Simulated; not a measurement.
# The crystal structure of TlCl

TlCl (space group Pm3̄m, No. 221), a = 3.950 Å. The picture shows the structure after relaxing cell and atoms with PBE with D4 dispersion.

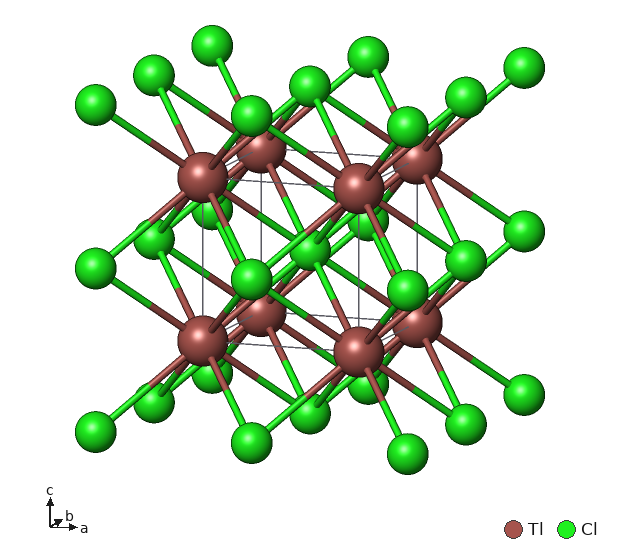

Thin lines mark the conventional cell. Atoms beyond the cell are drawn where they complete the neighbours of those inside.

**By how many Cl atoms is Tl surrounded, and in which shape?** Eight Cl, at the corners of a regular cube, 3.42 Å away.

**And seen from Cl: to which atoms is it bound?** To eight Tl.

**Which formula do these two numbers give?** Each Tl has 8 bonds to Cl and each Cl has 8 to Tl, so there is 8/8 = 1 Cl for each Tl: TlCl.

Cost of the run (cell relaxation, PBE+D4, TlCl, 2 atoms, k-mesh 6×6×6, cutoff 420 eV): 5.1 s of wall time on 4 threads of Arm Neoverse V1, shared host.
